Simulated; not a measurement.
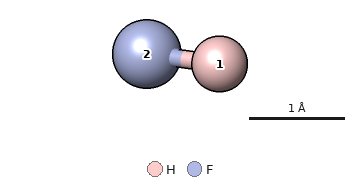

*The structure as given in the input (ball-and-stick view, seen at a tilt; atoms are numbered from 1 in the order of the input).*

# HF: geometry relaxation

HF, computed with RKS PBE0-D4/def2-TZVP.

Figures and captions count atoms from 1; the log counts them from 0 in places.

The input
```yaml
crystal:
  periodic: [false, false, false]
  atoms:
    - {symbol: H, position_ang: [2.472542, 0.062997, 0.206396]}
    - {symbol: F, position_ang: [2.945095, -0.361500, 0.886371]}
basis:
  gaussian: {orbitals: def2-TZVP}
hamiltonian: {xc: pbe0, dispersion: d4}
relax: {f_tol: 0.005, max_steps: 200}
```

Run as:
```bash
dft run in.yaml --threads 4 --pin off --events-out ev --progress --plain --max-ram 46080MiB --backend cpu
```

What the program printed
```
Functional definition: PBE0
  name "PBE0"
  cite "Adamo & Barone, J. Chem. Phys. 110, 6158 (1999) doi:10.1063/1.478522"
  cite "Perdew, Burke & Ernzerhof, Phys. Rev. Lett. 77, 3865 (1996) doi:10.1103/PhysRevLett.77.3865"
  parent pbe
  parameter a = 0.25
  parameter kappa = 0.804
  parameter beta = 0.06672455060314922
  exchange = (1 - a)*pbe_x(kappa = kappa, mu = beta*pi^2/3) + a*exact_x
  correlation = pbe_c(beta = beta)
200 factors; their error is unknown
mean field evaluation 1: about -2730.4182 eV, gradient 3.2e1 eV
mean field evaluation 2: about -2729.1242 eV, gradient 4.6e1 eV
mean field evaluation 4: about -2731.7858 eV, gradient 1.3e-1 eV
mean field evaluation 8: about -2731.7985 eV, gradient 1.2e-2 eV
mean field -2731.79845315 eV, -100.3917414736 hartree, gradient 6.9e-6 eV, S^2 0.000000; 0 other end points of the search recorded, 0 dependent functions left out
the calculation of the forces begins
reference -2731.79846174 eV, -100.3917417894 hartree; 5, 5 occupied and 32, 32 virtual orbitals, 200 factors
relax step   1: F+E_penalty+E_count = -2731.79996987 eV  Δ(F+E_penalty+E_count) = +0.000e0 eV  max|allowed force component| = 4.471e-1 eV/Å  Δτ_max = 0.0000 Å  (21 SCF iters, accepted)
these checks for a lower state are left out or cut short: starts, cluster_reference, orbital_swaps, neighbouring_geometries, increment
200 factors; their error is unknown
mean field evaluation 16: about -2731.7889 eV, gradient 7.7e-4 eV
mean field -2731.80155876 eV, -100.3918556028 hartree, gradient 2.5e-5 eV, S^2 0.000000; 0 other end points of the search recorded, 0 dependent functions left out
the calculation of the forces begins
reference -2731.80156723 eV, -100.3918559140 hartree; 5, 5 occupied and 32, 32 virtual orbitals, 200 factors
relax step   2: F+E_penalty+E_count = -2731.80307276 eV  Δ(F+E_penalty+E_count) = -3.103e-3 eV  max|allowed force component| = 9.495e-2 eV/Å  Δτ_max = 0.0042 Å  (25 SCF iters, accepted)
these checks for a lower state are left out or cut short: starts, cluster_reference, orbital_swaps, neighbouring_geometries, increment
200 factors; their error is unknown
mean field -2731.80169988 eV, -100.3918607889 hartree, gradient 2.5e-5 eV, S^2 0.000000; 0 other end points of the search recorded, 0 dependent functions left out
the calculation of the forces begins
reference -2731.80170832 eV, -100.3918610990 hartree; 5, 5 occupied and 32, 32 virtual orbitals, 200 factors
relax step   3: F+E_penalty+E_count = -2731.80321316 eV  Δ(F+E_penalty+E_count) = -1.404e-4 eV  max|allowed force component| = 2.615e-3 eV/Å  Δτ_max = 0.0011 Å  (25 SCF iters, accepted)
200 factors; their error is unknown
mean field evaluation 32: about -2731.7890 eV, gradient 2.0e-5 eV
```

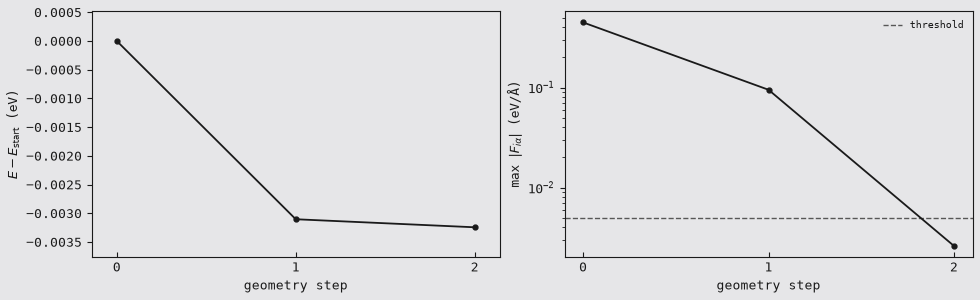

*Progress of the relaxation, step by step (the first geometry is step 0 here and step 1 in the log).*

The largest moves after the best rigid fit, 0.005 Å, are those of H1 and F2. By element the largest moves are F 0.005 Å, H 0.005 Å. Distances before and after: H1–F2 0.931 → 0.920 Å. Over 2 geometry steps the energy falls by 0.003 eV. Largest force component: 0.45 eV/Å at the start, 0.0026 eV/Å at the end. (Atoms are counted from 1 in the order of the input.)

```
mean field -2731.80169988 eV, -100.3918607889 hartree, gradient 2.5e-5 eV, S^2 0.000000; 1 other end points of the search recorded, 0 dependent functions left out
the calculation of the forces begins
reference -2731.80170832 eV, -100.3918610990 hartree; 5, 5 occupied and 32, 32 virtual orbitals, 200 factors
Total energy: -2731.80322159 eV, -100.3919167108 hartree
Atom 0 at     2.475215     0.060596     0.210242 Å, force    -0.001818     0.001633    -0.002615 eV/Å
Atom 1 at     2.942422    -0.359099     0.882525 Å, force     0.001818    -0.001633     0.002615 eV/Å
Dipole moment:    -0.203543     0.182844    -0.292887 e Å
```

Trajectory as extended XYZ (Å, eV, eV/Å), 3 frames, from step=1 to step=3
```
2
Properties=species:S:1:pos:R:3:forces:R:3 step=1 energy=-2731.79997
H     2.4725    0.0630    0.2064    0.3107  -0.2791   0.4471
F     2.9451   -0.3615    0.8864   -0.3107   0.2791  -0.4471
2
Properties=species:S:1:pos:R:3:forces:R:3 step=2 energy=-2731.80307
H     2.4747    0.0611    0.2094    0.0660  -0.0593   0.0949
F     2.9430   -0.3596    0.8833   -0.0660   0.0593  -0.0949
2
Properties=species:S:1:pos:R:3:forces:R:3 step=3 energy=-2731.80321
H     2.4752    0.0606    0.2102   -0.0018   0.0016  -0.0026
F     2.9424   -0.3591    0.8825    0.0018  -0.0016   0.0026
```

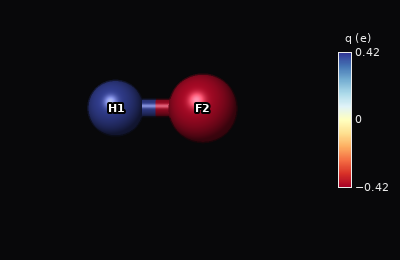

*Mulliken charges, as the colour of each atom (ball-and-stick view, seen on its broad side; atoms are numbered from 1 in the order of the input).*

By element: H +0.40 and F −0.40 e.

Results in brief

| quantity | value |
| --- | --- |
| outcome | converged |
| total energy | −2731.8032 eV |
| mean-field energy | −2731.8017 eV |
| dispersion energy | −0.0015 eV |
| SCF solution under orbital rotations | stable |
| largest force (length of the vector) at the end | 0.004 eV/Å |
| dipole moment | 1.93 D |
| hardware | 4 CPU threads, shared host |
| peak memory | 0.92 GiB |

The PBE0-D4/def2-TZVP relaxation behind this (2 atoms in its input) took 0.46 s on 4 threads of AMD EPYC 7R13. The machine was shared, so the time is rough. The program was a development build.
